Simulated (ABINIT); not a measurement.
# Beyond one shot: Be3N2 (P6_3/mmc)

How far does self-consistency move the gap of Be3N2 (P6_3/mmc)?

Program: ABINIT 10.8.3. Level of theory: LDA and many-body steps on it, plane waves. Results are calculated unless marked as measured.

## 1. The structure

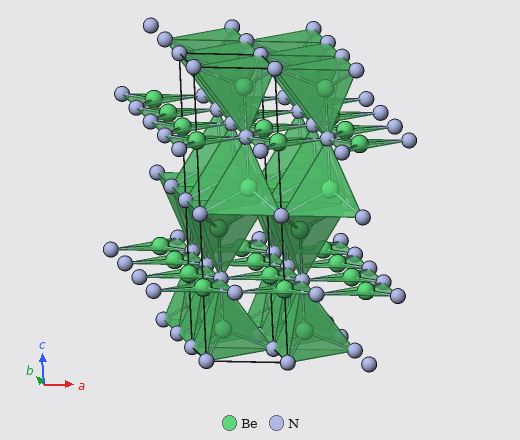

The cell as given, slightly off an axis (beryllium green, nitrogen light blue). 2×3×1 cells are drawn. Bonds to atoms that aren't drawn are left out. Some periodic images of atoms are drawn too.

The cell and positions are those that the Materials Project relaxed with its own functionals (PBE, PBE+U or r2SCAN), kept fixed.

## 2. Empty states on the mesh, 3×3×1 mesh, 125 bands

This step: ABINIT 10.8.3; DFT, LDA, plane waves, norm-conserving pseudopotentials.

The sums over transitions need many empty states on a uniform mesh; this step solves for them.

The input, run.abi:

```
acell 3*1.0 Angstrom
rprim 
  2.841679226310 0.000000000023 0.000000000000
  -1.420839613175 2.460966399380 0.000000000000
  0.000000000000 0.000000000000 9.746841010000
ntypat 2
znucl 4 7
natom 10
typat 1 1 1 1 1 1 2 2 2 2
xred 
  0.333333333333 0.666666666667 0.078485970000
  0.666666666667 0.333333333333 0.578485970000
  0.666666666667 0.333333333333 0.921514030000
  0.333333333333 0.666666666667 0.421514030000
  0.000000000000 0.000000000000 0.250000000000
  0.000000000000 0.000000000000 0.750000000000
  0.000000000000 0.000000000000 0.000000000000
  0.000000000000 0.000000000000 0.500000000000
  0.333333333333 0.666666666667 0.250000000000
  0.666666666667 0.333333333333 0.750000000000
pp_dirpath "pseudos"
pseudos "Be.upf, N.upf"
ecut 38
ngkpt 3 3 1
nshiftk 1
shiftk 0 0 0
kptopt 1
chksymbreak 0
iscf -2
irdden 1
istwfk *1
nband 125
nbdbuf 10
tolwfr 1e-09
nstep 60
prtvol 0
indata_prefix "in"
outdata_prefix "out"
tmpdata_prefix "tmp"
```

Launch:

```sh
$ OMP_NUM_THREADS=2 mpirun -n 3 abinit run.abi > log
```

Numbers of over 12 decimals in the logs are rounded to 6 here.

Output:

```text
.Version 10.8.3 of ABINIT. v10.8.2 released Aug 2026.

 Symmetries : space group P6_3/m m c (#194); Bravais hP (primitive hexag.)
[... echo of the input left out ...]
== DATASET  1 ==================================================================
-   mpi_nproc: 3, omp_nthreads: 2 (-1 if OMP is not activated)

--- !DatasetInfo
iteration_state: {dtset: 1, }
dimensions: {natom: 10, nkpt: 3, mband: 125, nsppol: 1, nspinor: 1, nspden: 1, mpw: 5169, }
cutoff_energies: {ecut:  38.0, pawecutdg:  -1.0, }
[...]
2.41608    2.41608    2.44765    2.45539    2.48375    2.48375    2.49248    2.51900
   2.51900    2.52497    2.52497    2.53373    2.53449    2.56903    2.59103    2.62358
   2.62360    2.63178    2.63457    2.63514    2.65695
 prteigrs : prtvol=0 or 1, do not print more k-points.

== END DATASET(S) ==============================================================
================================================================================

 -outvars: echo values of variables after computation  --------
            nband         125
             nkpt           3
          spgroup         194
 [... the other variables as echoed above ...]

 Calculation completed.
```

Elapsed: 19 s, on 3 MPI ranks of INTEL XEON PLATINUM 8581C at 2.10GHz (Emerald Rapids), shared host; peak memory 0.29 GiB.

Numbers from this step:

```
gap                                                           : 4.608 eV
k of the valence top                                          : 0, 0, 0
k of the conduction bottom                                    : 0.3333, 0, 0
least direct gap                                              : 5.687 eV
k points computed                                             : 3
lowest point of the top converged band, above the valence top : 59.2019 eV
```

On this mesh the gap is 4.608 eV.

The density comes from a self-consistent run that is not shown.

## 3. Screening, 3×3×1 mesh, 115 bands, screening to 106.1 eV

The RPA dielectric matrix is built and inverted for each q.

This step: RPA screening on LDA, plane waves, norm-conserving pseudopotentials.

run.abi: that of step 2 with these lines changed.

```diff
@@ -28,10 +28,11 @@
 chksymbreak 0
-iscf -2
-irdden 1
 istwfk *1
-nband 125
-nbdbuf 10
-tolwfr 1e-09
-nstep 60
-prtvol 0
+occopt 1
+irdwfk 1
+optdriver 3
+nband 115
+ecuteps 3.9
+inclvkb 2
+awtr 1
+symchi 1
 indata_prefix "in"
```

Launch:

```sh
$ OMP_NUM_THREADS=1 mpirun -n 8 abinit run.abi > log
```

Output:

```text
.Version 10.8.3 of ABINIT. v10.8.2 released Aug 2026.

 Symmetries : space group P6_3/m m c (#194); Bravais hP (primitive hexag.)
[... echo of the input left out ...]
== DATASET  1 ==================================================================
-   mpi_nproc: 8, omp_nthreads: 1 (-1 if OMP is not activated)

--- !DatasetInfo
iteration_state: {dtset: 1, }
dimensions: {natom: 10, nkpt: 3, mband: 115, nsppol: 1, nspinor: 1, nspden: 1, mpw: 5169, }
cutoff_energies: {ecut:  38.0, pawecutdg:  -1.0, }
electrons: {nelect:   4.40000000E+01, charge:   0.00000000E+00, occopt:   1.00000000E+00, tsmear:   1.00000000E-02, }

 SCREENING: Calculation of the susceptibility and dielectric matrices

 Based on a program developped by R.W. Godby, V. Olevano, G. Onida, and L. Reining.
 Incorporated in ABINIT by V. Olevano, G.-M. Rignanese, and M. Torrent.
.Using double precision arithmetic ; gwpc =  8

[... cell and pseudopotentials left out ...]
--------------------------------------------------------------------------------

 ==== K-mesh for the wavefunctions ====
 Number of points in the irreducible wedge :     3
[... list of points left out ...]
 Together with 24 symmetry operations and time-reversal symmetry
 yields     9 points in the full Brillouin Zone.

 ==== Q-mesh for the screening function ====
 Number of points in the irreducible wedge :     3
[... list of points left out ...]
 Together with 24 symmetry operations and time-reversal symmetry
 yields     9 points in the full Brillouin Zone.

 setmesh: FFT mesh size selected  =    18x   18x   72
          total number of points  =        23328

 vcoul_init : cutoff-mode = AUXILIARY_FUNCTION
 q-points for optical limit:   1
     1)      0.000010    0.000020    0.000030

- screening: taking advantage of time-reversal symmetry
- Maximum band index for partially occupied states nbvw = 22
- Remaining bands to be divided among processors   nbcw = 93
- Number of bands treated by each node ~11

 Number of electrons calculated from density =   44.0000; Expected =   44.0000
 average of density, n =  0.095656
 r_s =    1.3564
 omega_plasma =   29.8340 [eV]

 calculating chi0 at frequencies [eV] :
  1    0.000000E+00    0.000000E+00
  2    0.000000E+00    2.983399E+01

--------------------------------------------------------------------------------
  q-point number  1        q = ( 0.000000, 0.000000, 0.000000) [r.l.u.]
--------------------------------------------------------------------------------
[... chi0 elements left out ...]
 For q-point:  0.000010 0.000020 0.000030
  dielectric constant =   5.0664
  dielectric constant without local fields =   5.4850

  Average fulfillment of the sum rule on Im[epsilon] for q-point    1 :     69.48  [%]
[... wings left out ...]
  q-point number  2        q = ( 0.333333, 0.000000, 0.000000) [r.l.u.]
--------------------------------------------------------------------------------
[... chi0 elements left out ...]
  Average fulfillment of the sum rule on Im[epsilon] for q-point    2 :     66.96  [%]

 [... 1 further q-points ...]
```

Elapsed: 5.8 s, on 8 MPI ranks; peak memory 1 GiB; 45 s of CPU time.

Numbers from this step:

```
ε∞ with local fields, on this mesh, along the program's q direction : 5.066
the same without local fields                                       : 5.485
plasma frequency                                                    : 29.83 eV
plane waves in the screening matrix                                 : 191
```

Local fields lower ε∞ by 8 %. On a Γ-centred mesh this coarse the value itself is usually too large, while a short band sum pulls it down.

## 4. G0W0

The self-energy is evaluated for the states that the input lists, and the levels follow from it, in one-shot runs by the linearised quasiparticle equation.

This step: G0W0 on LDA, plane waves, norm-conserving pseudopotentials.

run.abi: that of step 3 with these lines changed.

```diff
@@ -31,8 +31,17 @@
 irdwfk 1
-optdriver 3
+optdriver 4
 nband 115
+gwcalctyp 0
+ecutsigx 38
+symsigma 1
+nkptgw 2
+kptgw 
+  0.0000000000 0.0000000000 0.0000000000
+  0.3333333333 0.0000000000 0.0000000000
+bdgw 
+  21 24
+  21 24
 ecuteps 3.9
-inclvkb 2
-awtr 1
-symchi 1
+irdscr 1
+ppmodel 1
 indata_prefix "in"
```

Output:

```text
.Version 10.8.3 of ABINIT. v10.8.2 released Aug 2026.

 Symmetries : space group P6_3/m m c (#194); Bravais hP (primitive hexag.)
[... echo of the input left out ...]
== DATASET  1 ==================================================================
-   mpi_nproc: 8, omp_nthreads: 1 (-1 if OMP is not activated)

--- !DatasetInfo
iteration_state: {dtset: 1, }
dimensions: {natom: 10, nkpt: 3, mband: 115, nsppol: 1, nspinor: 1, nspden: 1, mpw: 5169, }
cutoff_energies: {ecut:  38.0, pawecutdg:  -1.0, }
electrons: {nelect:   4.40000000E+01, charge:   0.00000000E+00, occopt:   1.00000000E+00, tsmear:   1.00000000E-02, }

 SIGMA: Calculation of the GW corrections

 Based on a program developped by R.W. Godby, V. Olevano, G. Onida, and L. Reining.
 Incorporated in ABINIT by V. Olevano, G.-M. Rignanese, and M. Torrent.
.Using double precision arithmetic ; gwpc =  8

[... cell and pseudopotentials left out ...]
--------------------------------------------------------------------------------

 ==== K-mesh for the wavefunctions ====
 Number of points in the irreducible wedge :     3
[... list of points left out ...]
 Together with 24 symmetry operations and time-reversal symmetry
 yields     9 points in the full Brillouin Zone.

 ==== Q-mesh for screening function ====
 Number of points in the irreducible wedge :     3
[... list of points left out ...]
 Together with 24 symmetry operations and time-reversal symmetry
 yields     9 points in the full Brillouin Zone.

 vcoul_init : cutoff-mode = AUXILIARY_FUNCTION
 q-points for optical limit:   1
     1)      0.000010    0.000020    0.000030
 setmesh: FFT mesh size selected  =    25x   25x  108
          total number of points  =        67500

 Number of electrons calculated from density =   44.0000; Expected =   44.0000
 average of density, n =  0.095656
 r_s =    1.3564
 omega_plasma =   29.8340 [eV]

 === KS Band Gaps ===
  >>>> For spin  1
   Minimum direct gap =   5.6865 [eV], located at k-point      :   0.3333  0.0000  0.0000
   Fundamental gap    =   4.6081 [eV], Top of valence bands at :   0.0000  0.0000  0.0000
                                       Bottom of conduction at :   0.3333  0.0000  0.0000
 SIGMA fundamental parameters:
 PLASMON POLE MODEL  1
 number of plane-waves for SigmaX                 5169
 number of plane-waves for SigmaC and W            191
 number of plane-waves for wavefunctions          5169
 number of bands                                   115
 number of independent spin polarizations            1
 number of spinorial components                      1
 number of k-points in IBZ                           3
 number of q-points in IBZ                           3
 number of symmetry operations                      24
 number of k-points in BZ                            9
 number of q-points in BZ                            9
 number of frequencies for dSigma/dE                 9
 frequency step for dSigma/dE [eV]                0.25
 number of omega for Sigma on real axis              0
 max omega for Sigma on real axis  [eV]           0.00
 zcut for avoiding poles [eV]                     0.10

 EPSILON^-1 parameters (SCR file):
 dimension of the eps^-1 matrix on file            191
 dimension of the eps^-1 matrix used               191
 number of plane-waves for wavefunctions          5169
 number of bands                                   115
 number of q-points in IBZ                           3
 number of frequencies                               2
 number of real frequencies                          1
 number of imag frequencies                          1

 matrix elements of self-energy operator (all in [eV])

 Perturbative Calculation

--- !SelfEnergy_ee
iteration_state: {dtset: 1, }
kpoint     : [   0.000,    0.000,    0.000, ]
spin       : 1
KS_gap     :    6.249
QP_gap     :    7.810
Delta_QP_KS:    1.560
data: !SigmaeeData |
     Band     E0 <VxcDFT>   SigX SigC(E0)      Z dSigC/dE  Sig(E)    E-E0       E
       21   5.898 -17.644 -21.926   3.762   0.808  -0.238 -18.064  -0.421   5.478
       22   5.898 -17.644 -21.926   3.762   0.808  -0.238 -18.064  -0.421   5.478
       23  12.147 -13.850  -7.994  -4.472   0.823  -0.214 -12.710   1.140  13.287
       24  13.083 -14.241  -7.750  -4.799   0.820  -0.220 -12.853   1.387  14.470

--- !SelfEnergy_ee
iteration_state: {dtset: 1, }
kpoint     : [   0.333,    0.000,    0.000, ]
spin       : 1
KS_gap     :    5.686
QP_gap     :    7.366
Delta_QP_KS:    1.680
data: !SigmaeeData |
     Band     E0 <VxcDFT>   SigX SigC(E0)      Z dSigC/dE  Sig(E)    E-E0       E
       21   4.571 -16.549 -20.602   3.483   0.806  -0.241 -17.008  -0.459   4.112
       22   4.820 -17.033 -21.525   3.846   0.806  -0.241 -17.553  -0.520   4.299
       23  10.506 -12.122  -6.619  -4.119   0.838  -0.194 -10.962   1.159  11.666
       24  11.848 -12.247  -6.507  -4.273   0.837  -0.195 -11.020   1.227  13.075

== END DATASET(S) ==============================================================
================================================================================

 -outvars: echo values of variables after computation  --------
           etotal      0.0000000000E+00
            nband         115
             nkpt           3
          spgroup         194
 [... the other variables as echoed above ...]

 Calculation completed.
```

Run time: 3.6 s. Hardware: 8 MPI ranks; peak memory 0.98 GiB; 27 s of CPU time.

This step gave:

```yaml
g0w0_gap_on_the_points_computed: 6.188 eV
starting_gap_on_the_mesh: 4.608 eV
k_of_the_valence_top: 0, 0, 0
k_of_the_conduction_bottom: 0.3333, 0, 0
z_at_the_valence_top: 0.808
z_at_the_conduction_bottom: 0.838
least_direct_g0w0_gap_on_the_computed_points: 7.367 eV
```

The gap on the mesh goes from 4.61 eV to 6.19 eV, a correction of +1.58 eV.

## 5. evGW0, cycle 1

This step: evGW0 on LDA, plane waves, norm-conserving pseudopotentials.

run.abi: that of step 4 with these lines changed.

```diff
@@ -33,6 +33,6 @@
 nband 115
-gwcalctyp 0
+gwcalctyp 10
 ecutsigx 38
 symsigma 1
-nkptgw 2
+nkptgw 3
 kptgw 
@@ -40,5 +40,7 @@
   0.3333333333 0.0000000000 0.0000000000
+  0.3333333333 0.3333333333 0.0000000000
 bdgw 
-  21 24
-  21 24
+  11 27
+  11 27
+  11 27
 ecuteps 3.9
```

Output:

```text
.Version 10.8.3 of ABINIT. v10.8.2 released Aug 2026.

 Symmetries : space group P6_3/m m c (#194); Bravais hP (primitive hexag.)
[... echo of the input left out ...]
== DATASET  1 ==================================================================
-   mpi_nproc: 8, omp_nthreads: 1 (-1 if OMP is not activated)

--- !DatasetInfo
iteration_state: {dtset: 1, }
dimensions: {natom: 10, nkpt: 3, mband: 115, nsppol: 1, nspinor: 1, nspden: 1, mpw: 5169, }
cutoff_energies: {ecut:  38.0, pawecutdg:  -1.0, }
electrons: {nelect:   4.40000000E+01, charge:   0.00000000E+00, occopt:   1.00000000E+00, tsmear:   1.00000000E-02, }

 SIGMA: Calculation of the GW corrections

 Based on a program developped by R.W. Godby, V. Olevano, G. Onida, and L. Reining.
 Incorporated in ABINIT by V. Olevano, G.-M. Rignanese, and M. Torrent.
.Using double precision arithmetic ; gwpc =  8

[... cell and pseudopotentials left out ...]
--------------------------------------------------------------------------------

 ==== K-mesh for the wavefunctions ====
 Number of points in the irreducible wedge :     3
[... list of points left out ...]
 Together with 24 symmetry operations and time-reversal symmetry
 yields     9 points in the full Brillouin Zone.

 ==== Q-mesh for screening function ====
 Number of points in the irreducible wedge :     3
[... list of points left out ...]
 Together with 24 symmetry operations and time-reversal symmetry
 yields     9 points in the full Brillouin Zone.

 vcoul_init : cutoff-mode = AUXILIARY_FUNCTION
 q-points for optical limit:   1
     1)      0.000010    0.000020    0.000030
 setmesh: FFT mesh size selected  =    25x   25x  108
          total number of points  =        67500

 Number of electrons calculated from density =   44.0000; Expected =   44.0000
[...]
--- !SelfEnergy_ee
iteration_state: {dtset: 1, }
kpoint     : [   0.333,    0.000,    0.000, ]
spin       : 1
KS_gap     :    5.686
QP_gap     :    7.366
Delta_QP_KS:    1.680
data: !SigmaeeData |
     Band     E_DFT   <VxcDFT>   E(N-1)  <Hhartree>   SigX  SigC[E(N-1)]    Z     dSigC/dE  Sig[E(N)]  DeltaE  E(N)_pert E(N)_diago
[...]
--- !SelfEnergy_ee
iteration_state: {dtset: 1, }
kpoint     : [   0.333,    0.333,    0.000, ]
spin       : 1
KS_gap     :    5.798
QP_gap     :    7.506
Delta_QP_KS:    1.708
data: !SigmaeeData |
     Band     E_DFT   <VxcDFT>   E(N-1)  <Hhartree>   SigX  SigC[E(N-1)]    Z     dSigC/dE  Sig[E(N)]  DeltaE  E(N)_pert E(N)_diago
[...]
26    13.999   -12.888    13.999    26.887    -6.715    -4.471     0.833    -0.200   -11.469     1.419    15.418    15.702
       27    13.999   -12.888    13.999    26.887    -6.715    -4.471     0.833    -0.200   -11.469     1.419    15.418    15.702

 New Fermi energy :        3.172924E-01 Ha ,    8.633965E+00 eV

 === QP Band Gaps ===
  >>>> For spin  1
   Minimum direct gap =   7.7165 [eV], located at k-point      :   0.3333  0.0000  0.0000
   Fundamental gap    =   6.5132 [eV], Top of valence bands at :   0.0000  0.0000  0.0000
                                       Bottom of conduction at :   0.3333  0.0000  0.0000

 writing QP data on file : out_QPS

 Convergence of QP corrections
 >>>>> For spin  1 <<<<<
.  kptgw no:  1; Maximum DeltaE = (  -0.415   0.000) for band index: 17
.  kptgw no:  2; Maximum DeltaE = (  -0.681   0.003) for band index: 17
.  kptgw no:  3; Maximum DeltaE = (  -0.847   0.024) for band index: 16

== END DATASET(S) ==============================================================
================================================================================

 -outvars: echo values of variables after computation  --------
           etotal      0.0000000000E+00
            nband         115
             nkpt           3
          spgroup         194
 [... the other variables as echoed above ...]

 Calculation completed.
```

Run time: 8.9 s. Hardware: 8 MPI ranks; peak memory 1.5 GiB; 70 s of CPU time.

This step gave:

```yaml
quasiparticle_gap_on_the_points_computed: 6.514 eV
gap_of_the_density_functional_on_the_mesh: 4.608 eV
k_of_the_valence_top: 0, 0, 0
k_of_the_conduction_bottom: 0.3333, 0, 0
z_at_the_valence_top: 0.808
z_at_the_conduction_bottom: 0.838
least_direct_quasiparticle_gap_on_the_computed_points: 7.717 eV
```

Against G0W0 in ABINIT (3×3×1 mesh, 115 bands, screening to 106.1 eV, Godby-Needs plasmon pole), the gap moves by +0.326 eV. This first cycle still uses the starting levels; it takes the full correction, at all points of the mesh, and its linearised value is 6.188 eV.

## 6. evGW0, cycle 2

The corrected levels of the last cycle go back in.

run.abi: that of step 5 with these lines changed.

```diff
@@ -48,2 +48,3 @@
 ppmodel 1
+irdqps 1
 indata_prefix "in"
```

Output:

```text
.Version 10.8.3 of ABINIT. v10.8.2 released Aug 2026.

 Symmetries : space group P6_3/m m c (#194); Bravais hP (primitive hexag.)
[... echo of the input left out ...]
== DATASET  1 ==================================================================
-   mpi_nproc: 8, omp_nthreads: 1 (-1 if OMP is not activated)

--- !DatasetInfo
iteration_state: {dtset: 1, }
dimensions: {natom: 10, nkpt: 3, mband: 115, nsppol: 1, nspinor: 1, nspden: 1, mpw: 5169, }
cutoff_energies: {ecut:  38.0, pawecutdg:  -1.0, }
[...]
Convergence of QP corrections
 >>>>> For spin  1 <<<<<
.  kptgw no:  1; Maximum DeltaE = (   0.001   0.000) for band index: 17
.  kptgw no:  2; Maximum DeltaE = (   0.040  -0.000) for band index: 17
.  kptgw no:  3; Maximum DeltaE = (   0.035  -0.000) for band index: 17

== END DATASET(S) ==============================================================
================================================================================

 -outvars: echo values of variables after computation  --------
           etotal      0.0000000000E+00
            nband         115
             nkpt           3
          spgroup         194
 [... the other variables as echoed above ...]

 Calculation completed.
```

It took 9.7 s on 8 MPI ranks; peak memory 1.5 GiB; 76 s of CPU time.

This step gave:

| Property | Result |
| --- | --- |
| quasiparticle gap on the points computed | 6.396 eV |
| gap of the density functional on the mesh | 4.608 eV |
| k of the valence top | 0, 0, 0 |
| k of the conduction bottom | 0.3333, 0, 0 |
| least direct quasiparticle gap on the computed points | 7.583 eV |

Against the cycle before, the gap moves by −0.118 eV.

[end of part 1 of 3]

[Paths, hosts, dates, memory and timing lines, banners, echoed tables and standing remarks are left out of the program output.]

[Logs are printed without paths, hosts, clocks, repeated set-up lines and the standing remarks that a program may print on its own settings, such as how far it seeks lower states.]

[Runs of the session that timed out or met a known fault of the program may be left out.]

[Hosts, paths, dates, database ids (printed as entryN), source tags and the programs' standing remarks are cut or masked in the printed files.]

[G0W0 gaps are taken among the corrected bands and points alone; a level outside them can change the order at an edge.]

[Where the unnamed code stands beside ABINIT at settings called matched, ABINIT's density can come from a denser mesh and the files from another edition; pairs whose starting gaps differed by over 0.03 eV were left out, so agreement reads better than it is.]
